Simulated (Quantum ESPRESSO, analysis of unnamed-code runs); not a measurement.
**A hop of H in Ge3N4 (P6_3/m), charge +1 (Quantum ESPRESSO)**

Aim: the barrier of one jump in Ge3N4 (P6_3/m) at charge +1: H transfer from N to N. The model is a cell of 56 host atoms with 1 H put in; H is the atom that moves.

Main program and level: Quantum ESPRESSO 7.5; Quantum ESPRESSO plane-wave DFT, PBEsol, GBRV 1.5 PBEsol potentials; nudged elastic band between two relaxed defect structures at fixed charge in a uniform background.

### 1. The starting structure

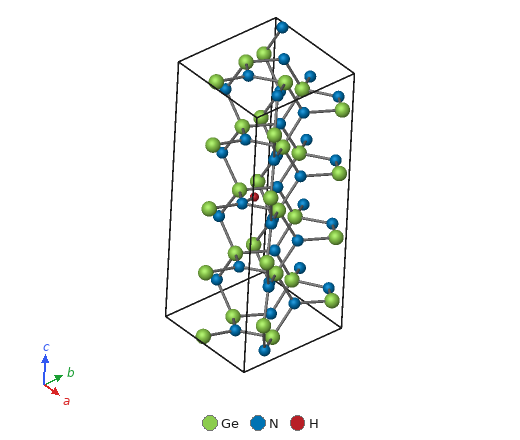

The starting structure, seen slightly off an axis (germanium green, nitrogen blue, hydrogen red). Some periodic images of atoms are drawn too.

The cell holds 57 atoms: 24 Ge, 32 N and 1 H. Cell: a = 8.056 Å, b = 8.056 Å, c = 12.338 Å, α = 90.0°, β = 90.0°, γ = 120.0°. It derives from Ge3N4 (space group P6_3/m). Nearest the centre at fractional (0.332, 0.847, 0.562): H57 at 0.43 Å, Ge34 at 1.11 Å, N41 at 1.47 Å, N36 at 1.48 Å, Ge30 at 2.18 Å, N40 at 2.65 Å, N26 at 2.65 Å, Ge19 at 2.79 Å. The cell carries charge +1.

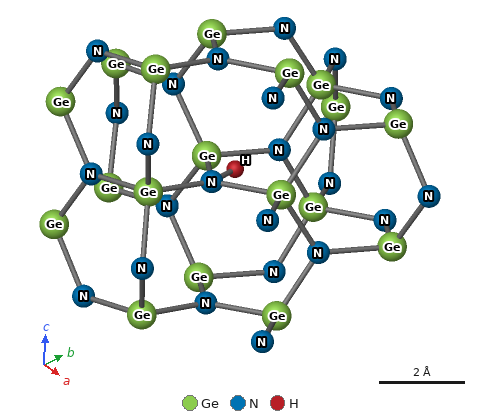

The atoms within 5 Å of the centre.

The cell's shortest repeat is 8.1 Å.

### 2. Relaxation of the start point, charge +1

A barrier is counted from a minimum, so both ends are relaxed first. Small random displacements break the symmetry of the ideal sites, so that the defect can distort if it gains by it. The charge of +1 is set by the electron count, and a uniform background keeps the cell neutral.

Input file pw.in:

```
&CONTROL
  calculation = 'relax'
  prefix = 'pwscf'
  outdir = './tmp'
  pseudo_dir = './pseudo'
  tprnfor = .true.
  disk_io = 'low'
  nstep = 70
  forc_conv_thr = 0.00078
  etot_conv_thr = 0.0001
/
&SYSTEM
  ibrav = 0
  nat = 57
  ntyp = 3
  ecutwfc = 40
  ecutrho = 324
  nbnd = 252
  occupations = 'fixed'
  tot_charge = 1
  nosym = .true.
/
&ELECTRONS
  conv_thr = 6d-08
  electron_maxstep = 100
  mixing_beta = 0.5
/
&IONS
  ion_dynamics = 'bfgs'
/
ATOMIC_SPECIES
Ge    72.6300 ge_pbesol_v1.4.uspp.F.UPF
N     14.0070 n_pbesol_v1.2.uspp.F.UPF
H      1.0080 h_pbesol_v1.4.uspp.F.UPF
CELL_PARAMETERS angstrom
   8.0564825083    0.0000000000    0.0000000000
  -4.0282412042    6.9771185142    0.0000000000
   0.0000000000    0.0000000000   12.3376563765
ATOMIC_POSITIONS crystal
Ge     0.8270324475    0.2370771500    0.1883960188
Ge     0.5912403250    0.8322808503    0.0635306529
Ge     0.2359721129    0.4095141888    0.0619579093
Ge     0.7599346515    0.5891831366    0.1875051623
Ge     0.4041900301    0.1666612900    0.1892151134
Ge     0.1727530149    0.7650139546    0.0640316073
N      0.6656908488    0.3338096541    0.1852171068
N      0.3297400287    0.6628398026    0.0623395543
N      0.6703758466    0.9779584994    0.1884577978
N      0.6923879523    0.6707198020    0.0621736066
N      0.9708340765    0.3006891982    0.0622073822
N      0.0279703290    0.6982425460    0.1892378469
N      0.3310857183    0.0263433210    0.0649000862
N      0.3027719875    0.3301792702    0.1853556297
Ge     0.8347661807    0.2392937573    0.4379203019
Ge     0.5939544542    0.8331910363    0.3143459667
Ge     0.2330176165    0.4035798830    0.3122998876
Ge     0.7608257226    0.5904178073    0.4357725577
Ge     0.4043680299    0.1651797008    0.4373440589
Ge     0.1690443341    0.7589395522    0.3126765461
N      0.6665444465    0.3368698484    0.4381235599
N      0.3304804391    0.6677263306    0.3116789201
N      0.6733826127    0.9760303598    0.4363945104
N      0.6986351002    0.6735905660    0.3123504980
N      0.9732709669    0.3019634909    0.3106186618
N      0.0220133834    0.6921467386    0.4382681531
N      0.3339007113    0.0289084929    0.3136324079
N      0.3070915286    0.3307078723    0.4356011458
Ge     0.8338429247    0.2403615977    0.6886732468
Ge     0.5917495614    0.8263132319    0.5628529364
Ge     0.2330403768    0.4048867521    0.5631786167
Ge     0.7637821175    0.5927310771    0.6897590136
Ge     0.4100662913    0.1691581910    0.6880956368
Ge     0.1732792260    0.7642004077    0.5614327062
N      0.6704312560    0.3342908835    0.6885077768
N      0.3330884960    0.6635430210    0.5610673156
N      0.6675453533    0.9764691316    0.6872716989
N      0.6961419170    0.6704817488    0.5601351108
N      0.9770154597    0.3063735477    0.5606742246
N      0.0234727124    0.6911008661    0.6878307773
N      0.3284789609    0.0279549647    0.5618101081
N      0.3016570626    0.3309037559    0.6886963058
Ge     0.8303701858    0.2407926941    0.9375383901
Ge     0.5971810104    0.8331735370    0.8114730603
Ge     0.2352216941    0.4085859783    0.8135292792
Ge     0.7653567419    0.5970196365    0.9362873005
Ge     0.4096294714    0.1689681167    0.9386423859
Ge     0.1706486755    0.7620325282    0.8103492298
N      0.6689127108    0.3316006698    0.9384066059
N      0.3302099398    0.6659787887    0.8109292972
N      0.6714826273    0.9721743605    0.9384549400
N      0.6936573690    0.6680567187    0.8103063591
N      0.9751290139    0.3081848015    0.8112328392
N      0.0217309946    0.6930976738    0.9367279864
N      0.3280263972    0.0226342260    0.8109480211
N      0.3083334450    0.3314705400    0.9386300827
H      0.3281202765    0.7922243805    0.5630830142
K_POINTS gamma
```

Started as:

```sh
$ OMP_NUM_THREADS=1 mpirun -n 4 pw.x -in pw.in > pw.out
```

Output:

```text
[shortened: banners, details of potentials and solvers, and blank lines are left out]
     gamma-point specific algorithms are used
     one sub-group per band group will be used
     scalapack distributed-memory algorithm (size of sub-group:  2*  2 procs)
     bravais-lattice index     =            0
     lattice parameter (alat)  =      15.2245  a.u.
     unit-cell volume          =    4680.0537 (a.u.)^3
     number of atoms/cell      =           57
     number of atomic types    =            3
     number of electrons       =       496.00
     number of Kohn-Sham states=          252
     kinetic-energy cutoff     =      40.0000  Ry
     charge density cutoff     =     324.0000  Ry
     scf convergence threshold =      6.0E-08
     mixing beta               =       0.5000
     number of iterations used =            8  plain     mixing
     energy convergence thresh.=      1.0E-04
     force convergence thresh. =      7.8E-04
     Exchange-correlation= SLA  PW   PSX  PSC
                           (   1   4  10   8   0   0   0)
     nstep                     =           70
     crystal axes: (cart. coord. in units of alat)
               a(1) = (   1.000000   0.000000   0.000000 )
               a(2) = (  -0.500000   0.866025   0.000000 )
               a(3) = (   0.000000   0.000000   1.531395 )
     PseudoPot. # 1 for Ge read from file:
     ge_pbesol_v1.4.uspp.F.UPF
     Pseudo is Ultrasoft + core correction, Zval = 14.0
[...]
PseudoPot. # 2 for N  read from file:
     n_pbesol_v1.2.uspp.F.UPF
     Pseudo is Ultrasoft + core correction, Zval =  5.0
     PseudoPot. # 3 for H  read from file:
     h_pbesol_v1.4.uspp.F.UPF
     Pseudo is Ultrasoft, Zval =  1.0
     atomic species   valence    mass     pseudopotential
     Ge               14.00    72.63000     Ge( 1.00)
     N                 5.00    14.00700     N ( 1.00)
     H                 1.00     1.00800     H ( 1.00)
     No symmetry found
     site n.     atom                  positions (alat units)
         1        Ge     tau(   1) = (   0.7084939   0.2053148   0.2885087  )
         2        Ge     tau(   2) = (   0.1750999   0.7207764   0.0972905  )
         3        Ge     tau(   3) = (   0.0312150   0.3546497   0.0948820  )
         4        Ge     tau(   4) = (   0.4653431   0.5102476   0.2871445  )
         5        Ge     tau(   5) = (   0.3208594   0.1443329   0.2897631  )
         6        Ge     tau(   6) = (  -0.2097540   0.6625215   0.0980577  )
         7        N      tau(   7) = (   0.4987860   0.2890876   0.2836405  )
         8        N      tau(   8) = (  -0.0016799   0.5740361   0.0954665  )
[...]
number of k points=     1
                       cart. coord. in units 2pi/alat
        k(    1) = (   0.0000000   0.0000000   0.0000000), wk =   2.0000000
     Dense  grid:   230557 G-vectors     FFT dimensions: (  90,  90, 135)
     Smooth grid:    79898 G-vectors     FFT dimensions: (  64,  64,  96)
     Check: negative core charge=   -0.000001
     starting charge     496.9803, renormalised to     496.0000
     Self-consistent Calculation
     iteration #  1     ecut=    40.00 Ry     beta= 0.50
     total energy              =   -5756.57841130 Ry
     estimated scf accuracy    <      15.34937233 Ry
     iteration #  2     ecut=    40.00 Ry     beta= 0.50
     total energy              =   -5761.10666035 Ry
     estimated scf accuracy    <       1.84703308 Ry
     iteration #  3     ecut=    40.00 Ry     beta= 0.50
     total energy              =   -5761.27666679 Ry
     estimated scf accuracy    <       0.18722311 Ry
[...]
estimated scf accuracy    <       0.00000039 Ry
[... 414 further cycles ...]
     iteration #  5     ecut=    40.00 Ry     beta= 0.50
     total energy              =   -5761.91544887 Ry
     estimated scf accuracy    <       0.00000006 Ry
     iteration #  6     ecut=    40.00 Ry     beta= 0.50
     total energy              =   -5761.91544888 Ry
     estimated scf accuracy    <          4.9E-09 Ry
     iteration #  7     ecut=    40.00 Ry     beta= 0.50
     End of self-consistent calculation
          k = 0.0000 0.0000 0.0000 (  9990 PWs)   bands (ev):
   -15.9985 -15.9774 -15.9740 -15.9732 -15.9694 -15.9684 -15.9667 -15.9245
   -15.9236 -15.8386 -15.8375 -15.8271 -15.8194 -15.8139 -15.8128 -15.7703
   -15.7605 -15.7552 -15.7546 -15.7532 -15.7427 -15.7414 -15.7411 -15.7138
   -15.7118 -15.7110 -15.6911 -15.6896 -15.6892 -15.6876 -15.6771 -15.6762
   -15.6596 -15.6571 -15.6563 -15.6476 -15.6446 -15.6437 -15.6369 -15.6365
   -15.6317 -15.6181 -15.6168 -15.6165 -15.6133 -15.6032 -15.6027 -15.5991
   -15.5985 -15.5944 -15.5925 -15.5921 -15.5864 -15.5816 -15.5808 -15.5751
   -15.5712 -15.5705 -15.5696 -15.5610 -15.5602 -15.5597 -15.5492 -15.5466
[...]
highest occupied, lowest unoccupied level (ev):     8.7165   10.8317
!    total energy              =   -5761.91544888 Ry
     estimated scf accuracy    <          4.3E-10 Ry
     The total energy is the sum of the following terms:
     one-electron contribution =   -3480.46122183 Ry
     hartree contribution      =    2171.24480258 Ry
     xc contribution           =   -1558.85100118 Ry
     ewald contribution        =   -2893.84802844 Ry
     convergence has been achieved in   7 iterations
     Forces acting on atoms (cartesian axes, Ry/au):
     atom    1 type  1   force =     0.00016628    0.00017222    0.00005800
     atom    2 type  1   force =    -0.00009483   -0.00005007    0.00003177
     atom    3 type  1   force =     0.00030151   -0.00007065    0.00006661
     atom    4 type  1   force =     0.00040933    0.00018158    0.00027604
     atom    5 type  1   force =     0.00011222    0.00014803    0.00000912
     atom    6 type  1   force =     0.00002971   -0.00043354   -0.00010448
     atom    7 type  2   force =     0.00014940    0.00009824    0.00023493
     atom    8 type  2   force =     0.00004597   -0.00018979    0.00012385
[...]
Total force =     0.004154     Total SCF correction =     0.000077
     Energy error            =      5.9E-05 Ry
     Gradient error          =      1.4E-03 Ry/Bohr
     number of scf cycles    =  54
     number of bfgs steps    =  53
     energy             old  =   -5761.9153899655 Ry
     energy             new  =   -5761.9154488765 Ry
     CASE: energy            _new < energy            _old
     new trust radius        =       0.0051989615 bohr
     new conv_thr            =       0.0000000006 Ry
ATOMIC_POSITIONS (crystal)
Ge               0.8250273955        0.2331464069        0.1851087551
Ge               0.5936867333        0.8280710797        0.0606850486
Ge               0.2314159277        0.4080986495        0.0606269164
Ge               0.7684277444        0.5964488482        0.1851799703
Ge               0.4053080123        0.1768395251        0.1851119424
Ge               0.1739052414        0.7707983625        0.0607393265
N                0.6663324292        0.3354873132        0.1859320514
N                0.3328573606        0.6689114483        0.0576714057
[...]
Check: negative core charge=   -0.000001
     Self-consistent Calculation
     iteration #  1     ecut=    40.00 Ry     beta= 0.50
     total energy              =   -5761.91547054 Ry
     estimated scf accuracy    <       0.00002372 Ry
     iteration #  2     ecut=    40.00 Ry     beta= 0.50
     total energy              =   -5761.91547302 Ry
     estimated scf accuracy    <       0.00000218 Ry
     iteration #  3     ecut=    40.00 Ry     beta= 0.50
     total energy              =   -5761.91547338 Ry
     estimated scf accuracy    <       0.00000056 Ry
[...]
estimated scf accuracy    <       0.00000009 Ry
     iteration #  5     ecut=    40.00 Ry     beta= 0.50
     total energy              =   -5761.91547349 Ry
     estimated scf accuracy    <       0.00000002 Ry
     iteration #  6     ecut=    40.00 Ry     beta= 0.50
     total energy              =   -5761.91547349 Ry
     estimated scf accuracy    <          1.3E-09 Ry
     iteration #  7     ecut=    40.00 Ry     beta= 0.50
     End of self-consistent calculation
          k = 0.0000 0.0000 0.0000 (  9990 PWs)   bands (ev):
   -15.9976 -15.9763 -15.9729 -15.9724 -15.9684 -15.9678 -15.9660 -15.9236
   -15.9229 -15.8376 -15.8369 -15.8263 -15.8186 -15.8130 -15.8124 -15.7708
   -15.7609 -15.7555 -15.7548 -15.7533 -15.7427 -15.7418 -15.7414 -15.7133
   -15.7115 -15.7109 -15.6907 -15.6899 -15.6893 -15.6872 -15.6766 -15.6759
   -15.6596 -15.6573 -15.6564 -15.6476 -15.6442 -15.6435 -15.6365 -15.6362
   -15.6314 -15.6181 -15.6167 -15.6165 -15.6133 -15.6035 -15.6028 -15.5992
   -15.5986 -15.5948 -15.5928 -15.5925 -15.5870 -15.5820 -15.5810 -15.5756
   -15.5709 -15.5704 -15.5696 -15.5610 -15.5601 -15.5600 -15.5491 -15.5465
[...]
highest occupied, lowest unoccupied level (ev):     8.7169   10.8314
!    total energy              =   -5761.91547349 Ry
     estimated scf accuracy    <          1.4E-10 Ry
     The total energy is the sum of the following terms:
     one-electron contribution =   -3480.47356051 Ry
     hartree contribution      =    2171.25166877 Ry
     xc contribution           =   -1558.84904131 Ry
     ewald contribution        =   -2893.84454045 Ry
     convergence has been achieved in   7 iterations
     Forces acting on atoms (cartesian axes, Ry/au):
     atom    1 type  1   force =     0.00005953    0.00018469    0.00025440
     atom    2 type  1   force =     0.00015931   -0.00014429    0.00004003
     atom    3 type  1   force =     0.00001017   -0.00022904    0.00001024
     atom    4 type  1   force =     0.00030217    0.00014864    0.00022708
     atom    5 type  1   force =     0.00027045    0.00005094    0.00015621
     atom    6 type  1   force =    -0.00010830   -0.00024508   -0.00021237
     atom    7 type  2   force =     0.00014885    0.00014232    0.00015684
     atom    8 type  2   force =     0.00002144   -0.00014306    0.00010254
[...]
Total force =     0.003057     Total SCF correction =     0.000049
     Energy error            =      2.5E-05 Ry
     Gradient error          =      6.8E-04 Ry/Bohr
     bfgs converged in  55 scf cycles and  54 bfgs steps
     (criteria: energy <  1.0E-04 Ry, force <  7.8E-04 Ry/Bohr)
     End of BFGS Geometry Optimization
     Final energy             =   -5761.9154734938 Ry
Begin final coordinates
ATOMIC_POSITIONS (crystal)
Ge               0.8250273955        0.2331464069        0.1851087551
Ge               0.5936867333        0.8280710797        0.0606850486
Ge               0.2314159277        0.4080986495        0.0606269164
Ge               0.7684277444        0.5964488482        0.1851799703
Ge               0.4053080123        0.1768395251        0.1851119424
Ge               0.1739052414        0.7707983625        0.0607393265
N                0.6663324292        0.3354873132        0.1859320514
N                0.3328573606        0.6689114483        0.0576714057
[...]
End final coordinates
   JOB DONE.
```

Elapsed: 18 min, on 4 MPI ranks of Arm Neoverse V2, shared host; peak memory 1.4 GiB; 72 min of CPU time.

Step by step (22 of 55):

| step | energy less that of the first step (eV) |
| --- | --- |
| 0 | 0.0000 |
| 3 | -5.2395 |
| 5 | -5.4446 |
| 8 | -5.6230 |
| 10 | -5.8196 |
| 13 | -6.3485 |
| 15 | -6.5195 |
| 18 | -6.6420 |
| 21 | -6.7207 |
| 23 | -6.7897 |
| 26 | -6.8532 |
| 28 | -6.9821 |
| 31 | -7.2112 |
| 33 | -7.5667 |
| 36 | -8.0383 |
| 39 | -8.1548 |
| 41 | -8.1853 |
| 44 | -8.2172 |
| 46 | -8.2271 |
| 49 | -8.2321 |
| 51 | -8.2342 |
| 54 | -8.2363 |

The atoms that moved most (Å):

| atom | dx | dy | dz | length |
| --- | --- | --- | --- | --- |
| H57 | 0.538 | -0.859 | 1.285 | 1.637 |
| N36 | -0.022 | 0.038 | 0.205 | 0.209 |
| N50 | 0.012 | 0.022 | -0.159 | 0.161 |
| Ge34 | -0.104 | 0.077 | -0.023 | 0.131 |
| Ge30 | 0.082 | 0.066 | -0.041 | 0.113 |
| N27 | -0.082 | 0.028 | -0.043 | 0.096 |
| N13 | -0.061 | 0.046 | -0.055 | 0.094 |
| Ge5 | -0.032 | 0.071 | -0.051 | 0.093 |

Neighbours of H57 at the end:

| atom | distance (Å) |
| --- | --- |
| N36 | 1.105 |
| N50 | 1.614 |
| Ge30 | 2.337 |
| Ge34 | 2.338 |
| Ge31 | 2.339 |
| Ge45 | 2.576 |
| Ge44 | 2.576 |
| Ge48 | 2.578 |
| N42 | 2.610 |
| N37 | 2.611 |
| N40 | 2.612 |

Read from the output:

```
highest filled level                                                                              : 8.717 eV
lowest empty level                                                                                : 10.83 eV
r.m.s. move of the farther half of the atoms                                                      : 0.04347 Å
largest move from the ideal geometry of this structure, a common shift of the far atoms taken out : 1.670 Å
```

The relaxation gained 8.236 eV and ended with a largest force component of 0.017 eV/Å.

(Part 1 of 3 ends here.)

[Logs are printed without paths, hosts, clocks, repeated set-up lines and the standing remarks that a program may print on its own settings, such as how far it seeks lower states.]

[Hosts, paths, dates, database ids (printed as entryN), source tags and the programs' standing remarks are cut or masked in the printed files.]
